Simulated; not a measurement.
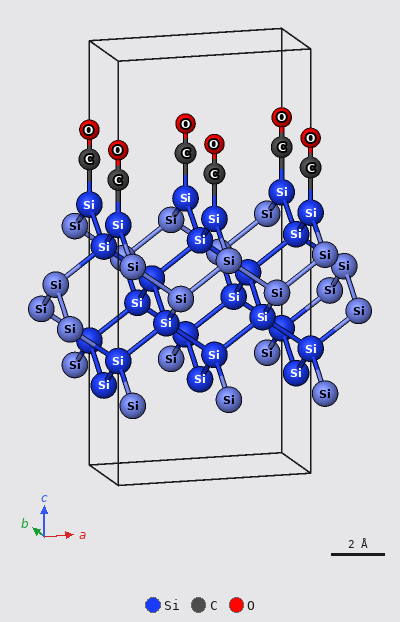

*The input geometry (ball-and-stick view of the 2 × 1 repeat of the cell, with the vacuum cut short, seen slightly off an axis; neighbours outside the cell are drawn fainter).*

Near neighbours in the crystal (not all of them lie inside the picture): Si has 2 Si at 2.35 Å; Si has 4 Si at 2.29 to 2.36 Å; Si has 1 C at 1.77 Å and 2 Si at 2.29 Å; C has 1 O at 1.16 Å and 1 Si at 1.77 Å; O has 1 C at 1.16 Å.

**Run report: Si6CO, single-point calculation**

The run: single-point calculation of Si6CO (slab, 8 atoms in the cell). Method and program: DFT, PBEsol, plane waves, PAW, no spin polarisation.

The structure derives from an entry of the Crystallography Open Database.

**The input**
```yaml
crystal:
  lattice:
    - [3.8417168269, 0.0, 0.0]
    - [0.0, 3.8417168269, 0.0]
    - [0.0, 0.0, 26.9412600492]
  atoms:
    - { symbol: Si, position: [0.0, 0.5, 0.3155012046] }
    - { symbol: Si, position: [0.0, 0.0, 0.3659165158] }
    - { symbol: Si, position: [0.5, 0.0, 0.4163318271] }
    - { symbol: Si, position: [0.5, 0.5, 0.4664202761] }
    - { symbol: Si, position: [0.0, 0.5, 0.517415418] }
    - { symbol: Si, position: [0.0, 0.0, 0.5635372694] }
    - { symbol: C, position: [0.0, 0.0, 0.6291445052] }
    - { symbol: O, position: [0.0, 0.0, 0.6722794412] }
basis:
  ecutwfc: 420
kpoints:
  mp_grid: { grid: [8, 8, 1] }
hamiltonian:
  xc: pbesol
scf:
  occupations: { method: gaussian, width: 0.05 }
  eigensolver: { kind: davidson }
output:
  forces: true
  eigenvalues: true
efield:
  axis: 3
  dipole_correction: true
  ramp_width: 0.04
```

Run on 1 thread of AMD EPYC 7571, 32 GiB of memory available, shared host.

Launch command:
```bash
dft run input.yaml --threads 1 --pin off --max-ram 2560MiB --backend cpu --events-out ev --progress --plain --runs-dir out
```

**The program's output**
```
Engine: dft, x86_64-unknown-linux-gnu
Pseudopotentials: kind: paw
Pseudopotential: Si, paw, valence charge 4, recommended cutoff 420 eV (normal), Si.paw
Pseudopotential: C, paw, valence charge 4, recommended cutoff 420 eV (normal), C.paw
Pseudopotential: O, paw, valence charge 6, recommended cutoff 420 eV (normal), O.paw
Functional definition: PBEsol
  exchange = pbesol_x
  correlation = pbesol_c
Crystal: 8 atoms, lattice volume = 397.620 Å³
Basis set: ecut = 420 eV, 7835 PW (Γ), exchange–correlation on 54×54×384 points (8 copies of the dense FFT grid, shifted against one another)
Bands: 25, of which v1, the nominal top of the filled ones, is band 17 counted from 1 (16 counted from 0)
Symmetry: 4 space group operations
Space group: Pmm2 (ITA 25), of the structure as read, at distance tolerance 7.4e-5 Å
k-points: 25 of 64
Non-local potential: Si, projectors of the file, l = 0: 2, l = 1: 2, l = 2: 2
Non-local potential: C, projectors of the file, l = 0: 2, l = 1: 2, l = 2: 1
Non-local potential: O, projectors of the file, l = 0: 2, l = 1: 2, l = 2: 1
PAW form: soft (Blöchl's): semilocal exchange-correlation on the pseudo side does not see the compensation charge
PAW frozen core: Si, regenerated for the run's functional, and the local potential with it (the file was generated under x = pbe(κ = 0.804, μ = 0.2195149727645171), c = pbe(β = 0.06672455060314922))
PAW frozen core: C, regenerated for the run's functional, and the local potential with it (the file was generated under x = pbe(κ = 0.804, μ = 0.2195149727645171), c = pbe(β = 0.06672455060314922))
PAW frozen core: O, regenerated for the run's functional, and the local potential with it (the file was generated under x = pbe(κ = 0.804, μ = 0.2195149727645171), c = pbe(β = 0.06672455060314922))
PAW one-centre angular grid: Si, 110 points (default); XC on 64 Gauss nodes
PAW one-centre angular grid: C, 110 points (default); XC on 64 Gauss nodes
PAW one-centre angular grid: O, 110 points (default); XC on 64 Gauss nodes
Initial density: superposition of atomic densities (neutral atoms: chi_scale 0, normalization atom), corrected by the library's trained network
Initial wavefunctions: pseudopotential atomic-orbital guess
Functional: x = pbesol(κ = 0.804, μ = 0.12345679012345678), c = pbesol(β = 0.046)
SCF iter   1: F=—  HF=-4531.563881 eV  |F-HF|=—  |Δ(HF+E_count)|=         —  Δρ=1.08e-2  dr2=6.74e0  ethr=1.77e-3  p=-0.106 e·Å  D=-4.84e-2 V/Å  ΔV_dip=1.30 eV  dr2_dipole=3.75e0  V_vac-E_F(+/−)=6.28/4.98 eV  ⟨swp⟩=11.0  Hψ=3555  notcnv=0
efield: sawtooth ramp at fractional position 0.9739 (placed from the atoms, in the widest stretch of the axis that holds none; the zero of the levels goes with the place), width 0.0400; the density the first Hamiltonian is built on has a dipole p = -0.106 e·Å; the dipole correction subtracts the counter field D = -4.84e-2 V/Å, which shifts the + side's vacuum level by +1.30 eV against the − side's; the planar-averaged density in the ramp window peaks in size at 6.0e-6 e/Å³
preconditioner: auto → LDOS  [metal: Δε(μ)=0.033 eV  Ē_g=7.880 eV  σ=0.050 eV  W_gap=0.33  n_scr=42 (ndim 8)  ℏωp=10.5 eV  f_vac=0.542  D(μ)=3.16/eV (n_scr^D=10)  β→1.0]
SCF iter   2: F=—  HF=-4531.234304 eV  |F-HF|=—  |Δ(HF+E_count)|=   3.30e-1  Δρ=5.41e-3  dr2=2.24e-1  ethr=1.77e-3  p=0.053 e·Å  D=2.42e-2 V/Å  ΔV_dip=-0.65 eV  dr2_dipole=4.21e-2  V_vac-E_F(+/−)=4.94/5.59 eV  ⟨swp⟩=5.4  Hψ=1666  notcnv=0  defer=24
iter 3 solved again at ethr=1.70e-5 eV; its pass at ethr=6.58e-4 eV (dr2=5.78e-3 eV) is discarded
SCF iter   3: F=—  HF=-4531.246000 eV  |F-HF|=—  |Δ(HF+E_count)|=   1.17e-2  Δρ=1.17e-3  dr2=7.17e-3  ethr=1.70e-5  p=0.060 e·Å  D=2.72e-2 V/Å  ΔV_dip=-0.73 eV  dr2_dipole=1.21e-5  V_vac-E_F(+/−)=4.85/5.58 eV  ⟨swp⟩=4.4  Hψ=3043  notcnv=0  defer=6
eigensolver tolerance schedule calibrated: the retry pair's looser diagonalisation under-reported the residual by θ = 0.19 (0.12/decade); ethr = c·dr2/N_el runs at the constant in force after the calibration composes with the one it found (an armed cap, an earlier calibration), c = 6.7e-2
SCF iter   4: F=—  HF=-4531.246662 eV  |F-HF|=—  |Δ(HF+E_count)|=   6.62e-4  Δρ=2.92e-4  dr2=5.58e-4  ethr=1.41e-5  p=0.060 e·Å  D=2.71e-2 V/Å  ΔV_dip=-0.73 eV  dr2_dipole=3.13e-5  V_vac-E_F(+/−)=4.85/5.58 eV  ⟨swp⟩=3.1  Hψ=1354  notcnv=0  defer=2
SCF iter   5: F=—  HF=-4531.246829 eV  |F-HF|=—  |Δ(HF+E_count)|=   1.68e-4  Δρ=6.21e-5  dr2=2.34e-5  ethr=1.10e-6  p=0.059 e·Å  D=2.70e-2 V/Å  ΔV_dip=-0.73 eV  dr2_dipole=5.07e-7  V_vac-E_F(+/−)=4.86/5.58 eV  ⟨swp⟩=3.0  Hψ=1360  notcnv=0
SCF iter   6: F=—  HF=-4531.246877 eV  |F-HF|=—  |Δ(HF+E_count)|=   4.76e-5  Δρ=1.82e-5  dr2=2.83e-6  ethr=4.61e-8  p=0.060 e·Å  D=2.71e-2 V/Å  ΔV_dip=-0.73 eV  dr2_dipole=2.31e-10  V_vac-E_F(+/−)=4.85/5.58 eV  ⟨swp⟩=3.4  Hψ=1447  notcnv=0
SCF iter   7: F=—  HF=-4531.246879 eV  |F-HF|=—  |Δ(HF+E_count)|=   2.30e-6  Δρ=5.72e-6  dr2=3.79e-7  ethr=5.58e-9  p=0.060 e·Å  D=2.71e-2 V/Å  ΔV_dip=-0.73 eV  dr2_dipole=2.41e-8  V_vac-E_F(+/−)=4.85/5.58 eV  ⟨swp⟩=3.5  Hψ=1231  notcnv=0
SCF iter   8: F=-4531.246879 eV  HF=-4531.246879 eV  |F-HF|=6.16e-8  |Δ(HF+E_count)|=   3.85e-7  Δρ=1.85e-6  dr2=3.85e-8  ethr=7.49e-10  p=0.060 e·Å  D=2.71e-2 V/Å  ΔV_dip=-0.73 eV  dr2_dipole=2.94e-9  V_vac-E_F(+/−)=4.85/5.58 eV  ⟨swp⟩=3.0  Hψ=1189  notcnv=0
SCF 1 converged in 8 iterations: F = -4531.246879 eV  dr2 = 3.85e-8
  Residual-converged pass: ⟨swp⟩=4.0  Hψ=1869  notcnv=0  max |occ|·‖R‖ = 6.3e-6 eV (tolerance 6.7e-6 eV)  dr2=4.09e-8  dr2_onsite=2.20e-10  max |Δocc| = 7.0e-9
  greatest PAW one-centre occupation: 0.888 electrons in one spin orbital (limit 2), on the O atom at site 7 (counted from 0), in its partial waves of l = 0
```

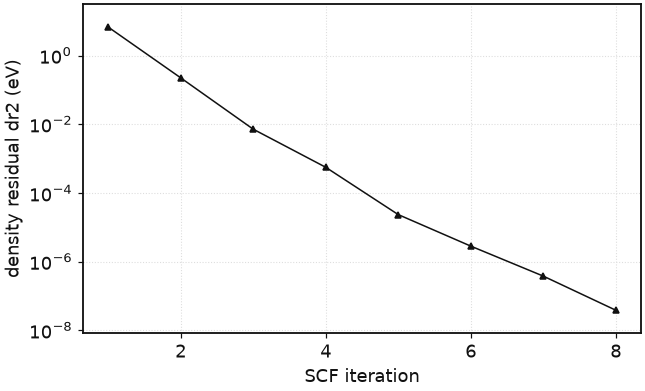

*Convergence of the self-consistent field: density residual dr2 against the SCF iteration.*

The residual falls at every step.

```
SCF converged after 8 iterations
Free energy (F): -4531.246879 eV
Harris-Foulkes:  -4531.246879 eV  (|F-HF|=6.16e-8)
Internal energy: -4531.245803 eV  (E = F + TS)
E sigma→0 (E₀):  -4531.246341 eV
Entropy (-TS):   -0.001076 eV (-0.135 meV/atom)
Fermi energy:    -1.108518 eV
Dipole field:    D = 0.027094 V/Å  (p = 0.059535 e·Å, saw-weighted, corrected)
Work function:   Φ+ = 4.8536 eV   Φ− = 5.5835 eV
Levels:          The Fermi level and band energies are counted from a zero that moves with the ramp; work functions are not
--- Per-component energies (eV) ---
  E_band       = -268.402182
  E_kinetic    = 494.156568
  E_local      = -11515.287054  (includes V_loc(G=0)·N_el)
  E_nonlocal   = 233.660860
  E_hartree    = 5499.567849
  E_xc         = -441.180791
  E_vxc        = -423.580452  (∫ρ·V_xc dr)
  E_paw        = -3240.340547  (= ΣΔE_a)
  E_vpaw       = -56.239880  (= ΣTr[D̂ρ^β])
  E_aug_tail   = 0.002473  (compensation charges beyond the density's cutoff)
  E_efield     = 0.000806  (sawtooth field / dipole correction)
  E_vefield    = -0.245440  (∫n·V_field dr)
  E_ewald      = 4437.928281
  E_core_change = 0.245752  (= ΣΔE_core)
  E_smearing   = -0.001076  (= −TS)
  E_closure    = -0.000000  (closes the sum)
  Σ components = -4531.246879   (vs F -4531.246879, Δ=0.00e0)
--- Forces (eV/Å), atoms counted from 1 ---
  atom   1  Si     0.00000000     0.00000000    -0.06496231
  atom   2  Si     0.00000000     0.00000000     0.07682233
  atom   3  Si     0.00000000     0.00000000    -0.00884925
  atom   4  Si     0.00000000     0.00000000    -0.00326931
  atom   5  Si     0.00000000     0.00000000     0.00593375
  atom   6  Si     0.00000000     0.00000000    -0.00601396
  atom   7  C      0.00000000     0.00000000     0.00689790
  atom   8  O      0.00000000     0.00000000    -0.00655040
  max |Σ_I F_I| component: 8.75e-6 eV/Å
--- Band table (eV; the first three rows and the last of 25) ---
  k-point 0: bands = ["-25.4718", "-13.4601", "-12.5100", "-11.3366", "-9.9356", "-9.0021", "-8.3499", "-8.1493", "-6.7660", "-4.1700", "-4.0509", "-3.8524", "-3.0823", "-2.6334", "-1.7830", "-1.2511", "-0.9538", "-0.7246", "-0.3436", "-0.1339", "0.5799", "0.8416", "1.1245", "1.5434", "2.1012"]
  k-point 1: bands = ["-25.4694", "-13.3616", "-12.4169", "-11.2539", "-9.8767", "-8.9382", "-8.4100", "-8.1438", "-6.9163", "-5.0772", "-4.1914", "-3.7508", "-3.6067", "-2.5600", "-2.4879", "-1.2589", "-0.9341", "-0.3871", "-0.1389", "0.5194", "0.8766", "0.9297", "1.5203", "2.0357", "2.3522"]
  k-point 2: bands = ["-25.4636", "-13.1031", "-12.1472", "-11.0238", "-9.7669", "-8.7396", "-8.5367", "-8.1304", "-7.5105", "-6.2841", "-4.8055", "-4.5667", "-3.4627", "-2.9684", "-2.3814", "-1.5366", "-0.9147", "-0.5051", "0.0098", "1.0208", "1.1771", "1.6456", "1.8644", "2.6548", "2.7454"]
  k-point 24: bands = ["-25.4402", "-12.5010", "-9.7177", "-9.6090", "-9.1276", "-8.9115", "-8.6147", "-8.5776", "-8.4736", "-7.5730", "-7.2342", "-4.9700", "-4.8014", "-4.6588", "-4.1330", "-2.9620", "-1.8040", "-1.7122", "-0.8052", "-0.0541", "-0.0035", "0.8508", "1.7892", "1.8605", "2.9030"]
```

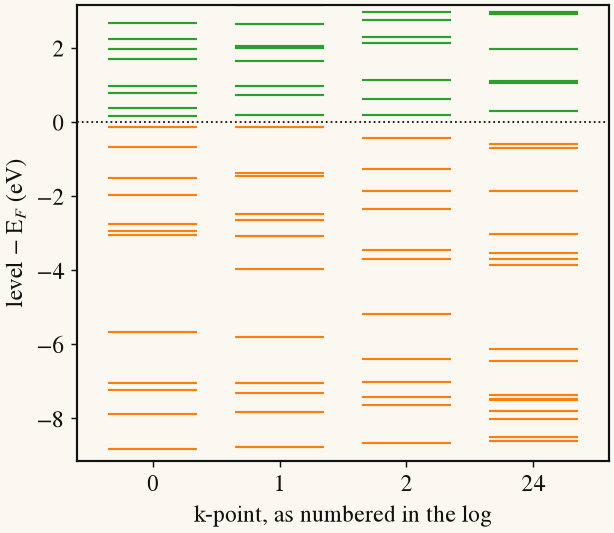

*Kohn–Sham levels near the Fermi level (dotted) at the few k-points that the log prints; levels within 0.02 eV of each other stand side by side.*

The system is metallic on the full mesh.

**Summary**

- outcome: converged
- electrons treated: 34
- free energy: −4531.2469 eV
- Fermi energy: −1.109 eV
- gap on the k-point mesh: none (metallic)
- largest force (length of the vector): 0.077 eV/Å
- wall time: 75 s
- peak memory: 0.56 GiB

**Remarks**

Settings chosen away from the usual ones: scf.eigensolver.kind set to davidson.
